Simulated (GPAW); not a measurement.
# O K ELNES/XANES of Li2O (Fm-3m) from DFT, part 3 of 3

How does the O K edge of Li2O (Fm-3m) move when the bonds are compressed or stretched?

GPAW 26.7.0; X-ray absorption from dipole matrix elements to empty bands, plane-wave PAW PBE.

So far. Step 4 (Spectrum with FCH, O atom 1): The hole costs E(hole) − E(ground) = 533.95 eV, and the lowest empty level of the hole cell on the spectrum's mesh lies at 6.44 eV, which puts the zero at 540.39 eV. One term is added: -8.91 eV, since the hole is spin-paired here and a spin-polarised one costs that much less in the free atom (computed apart). The photon energy is then 531.48 eV. The functional and the charged cell's background leave an error of a few eV in such absolute values.

## (8) Spectrum with FCH, O atom 1

Shorter bonds are expected to push antibonding states and scattering resonances up, and longer ones down; the cell is scaled to test that.

Changed against the first core-hole run: volume scale from 1 to 1.03.

Input file xas.py:

```python
import numpy as np
from ase import Atoms
from ase.parallel import parprint, paropen
from gpaw import GPAW, PW, FermiDirac, Mixer, MixerDif, setup_paths
from gpaw.test import gen
setup_paths.insert(0, '.')
gen('O', name='fch1s', xcname='PBE', corehole=(1, 0, 1), write_xml=True)
from gpaw.mpi import world
world.barrier()

atoms = Atoms('O6Li12',
    cell=[[-2.32782327, -2.32782327, -4.65564653],
     [-2.32782327, -2.32782327, 4.65564653],
     [-2.32782327, 4.65564653, 2.32782327]],
    scaled_positions=[[0, 0, 0],
     [0.66666667, 0, 0.33333333],
     [0.5, 0.5, 0],
     [0.33333333, 0, 0.66666667],
     [0.16666667, 0.5, 0.33333333],
     [0.83333333, 0.5, 0.66666667],
     [0.875, 0.625, 0],
     [0.54166667, 0.625, 0.33333333],
     [0.375, 0.125, 0],
     [0.20833333, 0.625, 0.66666667],
     [0.04166667, 0.125, 0.33333333],
     [0.70833333, 0.125, 0.66666667],
     [0.625, 0.875, 0],
     [0.29166667, 0.875, 0.33333333],
     [0.125, 0.375, 0],
     [0.95833333, 0.875, 0.66666667],
     [0.79166667, 0.375, 0.33333333],
     [0.45833333, 0.375, 0.66666667]],
    pbc=True)
atoms.calc = calc = GPAW(legacy_gpaw=True, mode=PW(500), xc='PBE', setups={0: 'fch1s'},
    kpts={'size': (3, 3, 3), 'gamma': True}, occupations=FermiDirac(0.02),
    charge=0, mixer=Mixer(0.1, 5, 50), maxiter=150,
    convergence={'density': 0.0001}, txt='scf.txt')
energy = atoms.get_potential_energy() + calc.get_reference_energy()
ef = calc.get_fermi_level()
out = dict(energy=energy, fermi=ef, forces=atoms.get_forces().tolist())
parprint(f'all-electron energy {energy:.4f} eV, Fermi level {ef:.4f} eV')
ev = np.array([[calc.get_eigenvalues(k, s) for k in range(len(calc.get_ibz_k_points()))] for s in range(calc.get_number_of_spins())])
out['homo'], out['lumo'], out['counts'] = ev[ev < ef].max(), ev[ev > ef].min(), sorted(set((ev < ef).sum((0, 2)).tolist()))
out['filled'] = (ev[:, 0] < ef).sum(1).tolist()

from ase.units import Ha
from gpaw.xas import dipole_matrix_elements
nb = int(calc.get_number_of_electrons() / 2) + 93
top, nb = nb, nb + 8 + nb // 12
nscf = calc.fixed_density(kpts={'size': (4, 4, 4), 'gamma': True}, nbands=nb,
    convergence={'bands': top, 'eigenstates': 1e-5}, maxiter=60, txt='nscf.txt')
cell = atoms.cell.array
ops = [cell.T @ U.T @ np.linalg.inv(cell.T) for U in nscf.wfs.kd.symmetry.op_scc]
filled = [24]  # bands filled in the ground state, by spin
E = np.arange(-6, 34, 0.1)
fwhm = np.interp(E, [4, 25], [0.9, 3.5])
Y, X, zero, highest = 0, 0, 1e9, 1e9
for spin in range(nscf.get_number_of_spins()):
    wfs = nscf.wfs
    A = dipole_matrix_elements(wfs.setups[0])
    eps = np.zeros((wfs.kd.nibzkpts, nb))
    d = np.zeros((3, A.shape[1], wfs.kd.nibzkpts, nb), complex)
    for kpt in wfs.kpt_u:
        if kpt.s == spin and 0 in kpt.P_ani:
            eps[kpt.k] = kpt.eps_n * Ha
            d[:, :, kpt.k] = (kpt.weight * wfs.nspins / 2) ** 0.5 * np.inner(A, kpt.P_ani[0])
    world.sum(eps)
    world.sum(d)
    T = np.einsum('amkn,bmkn->abkn', d, d.conj()).real
    T = sum(np.einsum('ai,ijkn,bj->abkn', R, T, R) for R in ops) / len(ops)
    empty = np.ones_like(eps, bool) & (np.arange(nb) >= filled[spin])
    zero, highest = min(zero, eps[empty].min()), min(highest, eps[:, top - 1].min())
    lines = [(eps, T, empty)] if spin == 0 else lines + [(eps, T, empty)]
for eps, T, empty in lines:
    f = np.einsum('aakn->akn', T).reshape(3, -1)
    x = eps.ravel() - zero
    w = np.interp(x, E, fwhm) / 2.35482
    g = np.exp(-0.5 * ((E[:, None] - x) / w) ** 2) / (w * (2 * np.pi) ** 0.5)
    Y = Y + (f * empty.ravel()) @ g.T
    X = X + (f * ~empty.ravel()) @ g.T
out.update(E=E.round(2).tolist(), xas=Y.tolist(), xes=X.tolist(), zero=zero, valid=highest - zero, nk=len(eps), nb=nb)
for i in range(0, len(E), 10):
    parprint(f'{E[i]:7.2f}', *(f'{v:10.3e}' for v in Y[:, i]))
import json
with paropen('out.json', 'w') as f:
    json.dump(out, f)
```

Run with:

```bash
OMP_NUM_THREADS=1 mpirun -n 2 gpaw python xas.py
```

Numbers of over 12 decimals in the logs are rounded to 6 here.

What it wrote:

```text
Input parameters:
  convergence: {density: 0.0001}
  kpts: {gamma: True,
         size: (3, 3, 3)}
  maxiter: 150
  mixer: {backend: pulay,
          beta: 0.1,
          method: separate,
          nmaxold: 5,
          weight: 50}
  mode: {ecut: 500.0,
         name: pw}
  occupations: {fixmagmom: False,
                name: fermi-dirac,
                width: 0.02}
  setups: {0: fch1s}
  xc: PBE

Initialize ...

[...]
*p    :    -0.062351
*d    :     0.000000
--------------------------------

Diagonalizing with gridspacing h=0.050

state   all-electron     PAW
-------------------------------
2s:      -1.608483    -1.609927
2p:      -1.062351    -1.068630
*d:                   -0.061610
*f:                   -0.013338
-------------------------------
all-electron energy -14228.5116 eV, Fermi level 2.7163 eV
[...]
32.00  3.788e-05  3.788e-05  3.827e-05
  33.00  3.732e-05  3.731e-05  3.779e-05
[key lines of the parts left out:]
Converged after 19 iterations.
Dipole moment: (0.000000, 0.000000, -0.000000) |e|*Ang
Free energy:   -104.742874
Fermi level: 2.71629
```

Wall time 3 min (2 MPI ranks of Arm Neoverse V2, shared host); peak memory 0.52 GiB.

| E (eV) | first run | this run |
| --- | --- | --- |
| -2.0 | 0.00 | 0.00 |
| -1.0 | 0.00 | 0.00 |
| 0.0 | 0.05 | 0.05 |
| 1.0 | 0.71 | 0.74 |
| 2.0 | 2.36 | 2.35 |
| 3.0 | 1.52 | 1.44 |
| 4.0 | 0.20 | 0.18 |
| 5.0 | 0.44 | 0.58 |
| 6.0 | 1.95 | 2.10 |
| 7.0 | 3.43 | 3.51 |
| 8.0 | 2.50 | 2.25 |
| 9.0 | 1.06 | 0.87 |
| 10.0 | 0.38 | 0.26 |
| 11.0 | 0.16 | 0.17 |
| 12.0 | 0.28 | 0.32 |
| 13.0 | 0.43 | 0.45 |
| 14.0 | 0.43 | 0.41 |
| 15.0 | 0.37 | 0.39 |
| 16.0 | 0.51 | 0.60 |
| 17.0 | 0.83 | 0.90 |
| 18.0 | 0.96 | 0.94 |
| 19.0 | 0.93 | 0.95 |
| 20.0 | 1.09 | 1.17 |
| 21.0 | 1.26 | 1.24 |
| 22.0 | 1.08 | 0.93 |
| 23.0 | 0.71 | 0.58 |
| 24.0 | 0.47 | 0.42 |
| 25.0 | 0.41 | 0.41 |
| 26.0 | 0.43 | 0.45 |
| 27.0 | 0.48 | 0.50 |
| 28.0 | 0.52 | 0.54 |
| 29.0 | 0.56 | 0.57 |
| 30.0 | 0.57 | 0.58 |

Against the first run the r.m.s. difference is 8 %. The highest intensity below 16 eV goes from 7.2 eV (3.52) to 7.1 eV (3.54).

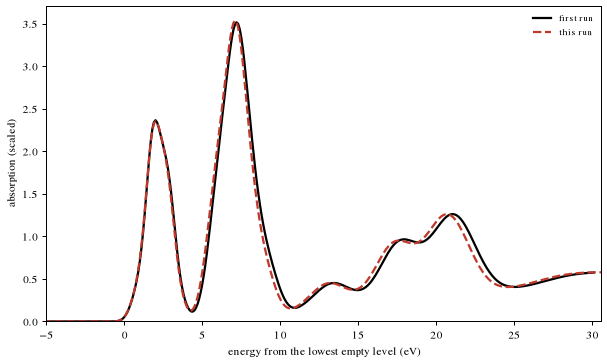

The effect of the change (volume scale from 1 to 1.03).

The photon energy of the zero moves by -0.12 eV.

## (9) Supercell without a hole, the energy reference

The cell changes for the next run, so it gets a reference energy of its own.

The cell differs from the one that the last finished run ended in (a 5.702 → 5.757 Å, b 5.702 → 5.757 Å, c 5.702 → 5.757 Å).

Input file scf.py:

```python
import numpy as np
from ase import Atoms
from ase.parallel import parprint, paropen
from gpaw import GPAW, PW, FermiDirac, Mixer, MixerDif, setup_paths
from gpaw.test import gen
setup_paths.insert(0, '.')
gen('O', name='nch1s', xcname='PBE', corehole=(1, 0, 0), write_xml=True)
from gpaw.mpi import world
world.barrier()

atoms = Atoms('O6Li12',
    cell=[[-2.35020756, -2.35020756, -4.70041511],
     [-2.35020756, -2.35020756, 4.70041511],
     [-2.35020756, 4.70041511, 2.35020756]],
    scaled_positions=[[0, 0, 0],
     [0.66666667, 0, 0.33333333],
     [0.5, 0.5, 0],
     [0.33333333, 0, 0.66666667],
     [0.16666667, 0.5, 0.33333333],
     [0.83333333, 0.5, 0.66666667],
     [0.875, 0.625, 0],
     [0.54166667, 0.625, 0.33333333],
     [0.375, 0.125, 0],
     [0.20833333, 0.625, 0.66666667],
     [0.04166667, 0.125, 0.33333333],
     [0.70833333, 0.125, 0.66666667],
     [0.625, 0.875, 0],
     [0.29166667, 0.875, 0.33333333],
     [0.125, 0.375, 0],
     [0.95833333, 0.875, 0.66666667],
     [0.79166667, 0.375, 0.33333333],
     [0.45833333, 0.375, 0.66666667]],
    pbc=True)
atoms.calc = calc = GPAW(legacy_gpaw=True, mode=PW(500), xc='PBE', setups={0: 'nch1s'},
    kpts={'size': (3, 3, 3), 'gamma': True}, occupations=FermiDirac(0.02),
    charge=0, mixer=Mixer(0.1, 5, 50), maxiter=150,
    convergence={'density': 0.0001}, txt='scf.txt')
energy = atoms.get_potential_energy() + calc.get_reference_energy()
ef = calc.get_fermi_level()
out = dict(energy=energy, fermi=ef, forces=atoms.get_forces().tolist())
parprint(f'all-electron energy {energy:.4f} eV, Fermi level {ef:.4f} eV')
ev = np.array([[calc.get_eigenvalues(k, s) for k in range(len(calc.get_ibz_k_points()))] for s in range(calc.get_number_of_spins())])
out['homo'], out['lumo'], out['counts'] = ev[ev < ef].max(), ev[ev > ef].min(), sorted(set((ev < ef).sum((0, 2)).tolist()))
out['filled'] = (ev[:, 0] < ef).sum(1).tolist()
import json
with paropen('out.json', 'w') as f:
    json.dump(out, f)
```

Run with:

```bash
OMP_NUM_THREADS=1 mpirun -n 2 gpaw python scf.py
```

What it wrote:

```text
Input parameters:
  convergence: {density: 0.0001}
  kpts: {gamma: True,
         size: (3, 3, 3)}
  maxiter: 150
  mixer: {backend: pulay,
          beta: 0.1,
          method: separate,
          nmaxold: 5,
          weight: 50}
  mode: {ecut: 500.0,
         name: pw}
  occupations: {fixmagmom: False,
                name: fermi-dirac,
                width: 0.02}
  setups: {0: nch1s}
  xc: PBE

Initialize ...

[...]
--------------------------------
2s(2) :    -0.880545     1.081993
*s    :     0.119455
2p(4) :    -0.331818     0.878848
*p    :     0.668182
*d    :     0.000000
--------------------------------

Diagonalizing with gridspacing h=0.050

state   all-electron     PAW
-------------------------------
2s:      -0.880545    -0.881653
2p:      -0.331818    -0.335594
*d:                    0.049820
*f:                    0.077145
-------------------------------
all-electron energy -14762.6584 eV, Fermi level 2.1421 eV
[key lines of the parts left out:]
Converged after 12 iterations.
Dipole moment: (-0.000000, 0.000000, -0.000000) |e|*Ang
Free energy:    -84.090604
Fermi level: 2.14211
```

The job ended after 19 s (2 MPI ranks; peak memory 0.28 GiB).

Reference energy: -14762.658 eV with the cores included.

## (10) Spectrum with FCH, O atom 1

Shorter bonds are expected to push antibonding states and scattering resonances up, and longer ones down; the cell is scaled to test that.

Changed against the first core-hole run: volume scale from 1 to 1.06.

Edit xas.py of step 8 so:

```diff
@@ -11,5 +11,5 @@
 atoms = Atoms('O6Li12',
-    cell=[[-2.32782327, -2.32782327, -4.65564653],
-     [-2.32782327, -2.32782327, 4.65564653],
-     [-2.32782327, 4.65564653, 2.32782327]],
+    cell=[[-2.35020756, -2.35020756, -4.70041511],
+     [-2.35020756, -2.35020756, 4.70041511],
+     [-2.35020756, 4.70041511, 2.35020756]],
     scaled_positions=[[0, 0, 0],
@@ -47,3 +47,3 @@
 from gpaw.xas import dipole_matrix_elements
-nb = int(calc.get_number_of_electrons() / 2) + 93
+nb = int(calc.get_number_of_electrons() / 2) + 96
 top, nb = nb, nb + 8 + nb // 12
```

Run with:

```bash
OMP_NUM_THREADS=1 mpirun -n 2 gpaw python xas.py
```

What it wrote:

```text
Input parameters:
  convergence: {density: 0.0001}
  kpts: {gamma: True,
         size: (3, 3, 3)}
  maxiter: 150
  mixer: {backend: pulay,
          beta: 0.1,
          method: separate,
          nmaxold: 5,
          weight: 50}
  mode: {ecut: 500.0,
         name: pw}
  occupations: {fixmagmom: False,
                name: fermi-dirac,
                width: 0.02}
  setups: {0: fch1s}
  xc: PBE

Initialize ...

[...]
*p    :    -0.062351
*d    :     0.000000
--------------------------------

Diagonalizing with gridspacing h=0.050

state   all-electron     PAW
-------------------------------
2s:      -1.608483    -1.609927
2p:      -1.062351    -1.068630
*d:                   -0.061610
*f:                   -0.013338
-------------------------------
all-electron energy -14228.4007 eV, Fermi level 2.4919 eV
[...]
32.00  3.780e-05  3.780e-05  3.829e-05
  33.00  3.838e-05  3.839e-05  3.863e-05
[key lines of the parts left out:]
Converged after 19 iterations.
Dipole moment: (-0.000000, 0.000000, -0.000000) |e|*Ang
Free energy:   -104.632024
Fermi level: 2.49189
```

Wall time 3.4 min (2 MPI ranks); peak memory 0.53 GiB; 6.8 min of CPU time.

| E (eV) | first run | this run |
| --- | --- | --- |
| -2.0 | 0.00 | 0.00 |
| -1.0 | 0.00 | 0.00 |
| 0.0 | 0.05 | 0.04 |
| 1.0 | 0.71 | 0.66 |
| 2.0 | 2.36 | 2.33 |
| 3.0 | 1.52 | 1.50 |
| 4.0 | 0.20 | 0.20 |
| 5.0 | 0.44 | 0.64 |
| 6.0 | 1.95 | 2.11 |
| 7.0 | 3.43 | 3.53 |
| 8.0 | 2.50 | 2.16 |
| 9.0 | 1.06 | 0.77 |
| 10.0 | 0.38 | 0.21 |
| 11.0 | 0.16 | 0.18 |
| 12.0 | 0.28 | 0.35 |
| 13.0 | 0.43 | 0.45 |
| 14.0 | 0.43 | 0.40 |
| 15.0 | 0.37 | 0.41 |
| 16.0 | 0.51 | 0.67 |
| 17.0 | 0.83 | 0.92 |
| 18.0 | 0.96 | 0.92 |
| 19.0 | 0.93 | 0.99 |
| 20.0 | 1.09 | 1.23 |
| 21.0 | 1.26 | 1.18 |
| 22.0 | 1.08 | 0.81 |
| 23.0 | 0.71 | 0.51 |
| 24.0 | 0.47 | 0.41 |
| 25.0 | 0.41 | 0.42 |
| 26.0 | 0.43 | 0.47 |
| 27.0 | 0.48 | 0.52 |
| 28.0 | 0.52 | 0.55 |
| 29.0 | 0.56 | 0.57 |
| 30.0 | 0.57 | 0.58 |

Against the first run the r.m.s. difference is 11 %. The highest intensity below 16 eV goes from 7.2 eV (3.52) to 7.1 eV (3.55).

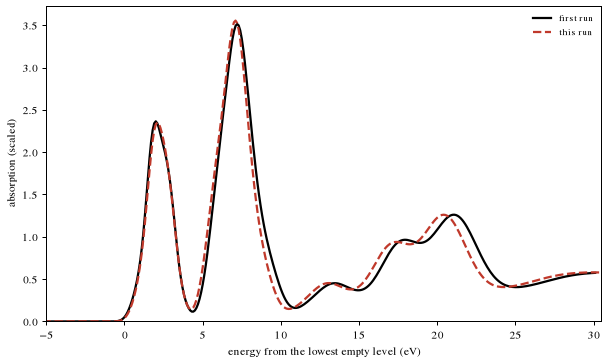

The effect of the change (volume scale from 1 to 1.06).

The photon energy of the zero moves by -0.31 eV.

## (11) The volumes side by side

| volume | nearest distance (Å) | shift of the zero (eV) | maximum 1 (eV above own zero) | maximum 2 (eV above own zero) | maximum 3 (eV above own zero) | maximum 4 (eV above own zero) |
| --- | --- | --- | --- | --- | --- | --- |
| 0.94 | 1.955 | +0.12 | 2.1 | 7.5 | 14.1 | 22.0 |
| 1 | 1.996 | +0.00 | 2.0 | 7.2 | 13.5 | 21.1 |
| 1.03 | 2.016 | -0.12 | 2.0 | 7.1 | 13.2 | 20.7 |
| 1.06 | 2.035 | -0.31 | 2.1 | 7.1 | 13.1 | 20.4 |

The curves, each shifted by its zero's change so that they share one photon-energy axis, counted from the zero at V × 1:

| E (eV) | V × 0.94 | V × 1 | V × 1.03 | V × 1.06 |
| --- | --- | --- | --- | --- |
| -2.0 | 0.00 | 0.00 | 0.00 | 0.00 |
| -1.0 | 0.00 | 0.00 | 0.00 | 0.00 |
| 0.0 | 0.02 | 0.05 | 0.08 | 0.13 |
| 1.0 | 0.41 | 0.71 | 0.92 | 1.17 |
| 2.0 | 2.21 | 2.36 | 2.33 | 2.28 |
| 3.0 | 1.91 | 1.52 | 1.24 | 0.96 |
| 4.0 | 0.45 | 0.20 | 0.14 | 0.15 |
| 5.0 | 0.12 | 0.44 | 0.73 | 1.08 |
| 6.0 | 1.10 | 1.95 | 2.27 | 2.58 |
| 7.0 | 2.88 | 3.43 | 3.53 | 3.44 |
| 8.0 | 3.27 | 2.50 | 2.03 | 1.59 |
| 9.0 | 1.76 | 1.06 | 0.78 | 0.53 |
| 10.0 | 0.86 | 0.38 | 0.23 | 0.16 |
| 11.0 | 0.32 | 0.16 | 0.18 | 0.23 |
| 12.0 | 0.19 | 0.28 | 0.34 | 0.40 |
| 13.0 | 0.33 | 0.43 | 0.45 | 0.45 |
| 14.0 | 0.45 | 0.43 | 0.40 | 0.38 |
| 15.0 | 0.41 | 0.37 | 0.40 | 0.47 |
| 16.0 | 0.36 | 0.51 | 0.64 | 0.77 |
| 17.0 | 0.54 | 0.83 | 0.91 | 0.94 |
| 18.0 | 0.87 | 0.96 | 0.93 | 0.91 |
| 19.0 | 0.99 | 0.93 | 0.97 | 1.06 |
| 20.0 | 0.96 | 1.09 | 1.20 | 1.26 |
| 21.0 | 1.09 | 1.26 | 1.22 | 1.08 |
| 22.0 | 1.26 | 1.08 | 0.89 | 0.70 |
| 23.0 | 1.11 | 0.71 | 0.55 | 0.46 |
| 24.0 | 0.76 | 0.47 | 0.42 | 0.41 |
| 25.0 | 0.50 | 0.41 | 0.41 | 0.43 |
| 26.0 | 0.42 | 0.43 | 0.45 | 0.48 |
| 27.0 | 0.42 | 0.48 | 0.50 | 0.53 |
| 28.0 | 0.46 | 0.52 | 0.54 | 0.56 |
| 29.0 | 0.51 | 0.56 | 0.57 | 0.58 |

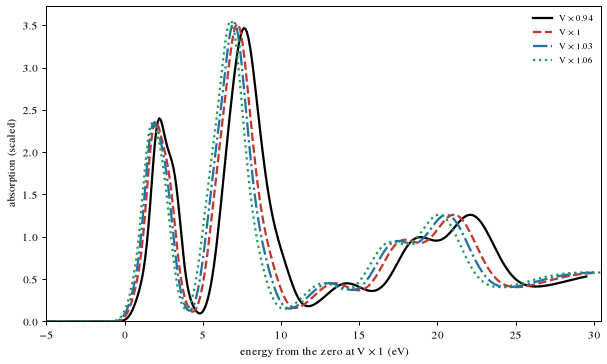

The edge at each volume, on one photon-energy scale.

## (12) Results

| Item | Value |
| --- | --- |
| absorber and edge | O K, atom 1 of the ground-state input (counted from 1) |
| surroundings | 8 Li at 2.00 Å (cubic, site symmetry m-3m) |
| highest intensity below 16 eV | 7.2 eV above the zero, height 3.52 |
| photon energy of the zero, with the added terms | 531.5 eV (raw 540.4 eV; uncertain by a few eV) |

**Reading.** From V × 0.94 to V × 1.06 the nearest distance grows by 0.080 Å and the zero moves by -0.43 eV. Above their own zero, the maxima move from 2.1 to 2.1 eV, from 7.5 to 7.1 eV, from 14.1 to 13.1 eV and from 22.0 to 20.4 eV. The one highest in energy moves most, in the direction that the rule ΔE·R² ≈ constant for scattering resonances gives. The O K edge of atom 1, with 8 Li at 2.00 Å (cubic, site symmetry m-3m), has its highest intensity of the first 16 eV at 7.2 eV above the zero, near 539 eV in photon energy (uncertain by a few eV), 3.5 times the mean level of the first 20 eV (Gaussian full width 0.9 eV up to 4 eV, rising linearly to 3.5 eV at 25 eV). The holes are only 5.6 Å apart, so the shape is probably not converged with cell size; no larger cell was run here. The mesh is coarse (0.34 Å⁻¹ between points), so small maxima may be mesh ripples. Lifetime broadening is put in by hand, and intensities beyond about 20 eV depend on it and on the partial waves; weight that the partial waves miss at high energy is lost. The structure is a published determination, not relaxed.

[Banner, clock and machine lines of the logs are left out without a mark of their own.]

[Logs are printed without paths, hosts, clocks, repeated set-up lines and the standing remarks that a program may print on its own settings, such as how far it seeks lower states.]

[Hosts, paths, dates, database ids (printed as entryN), source tags and the programs' standing remarks are cut or masked in the printed files.]

[Lists of maxima count a maximum above −3 eV only where it reaches 4 % of the highest in the window and stands out from its surroundings by 2 % of it (1.5 % where it reaches 55 %); shoulders and weaker maxima are passed over, and of the rest the first, up to two pre-edge ones and the few strongest are named.]
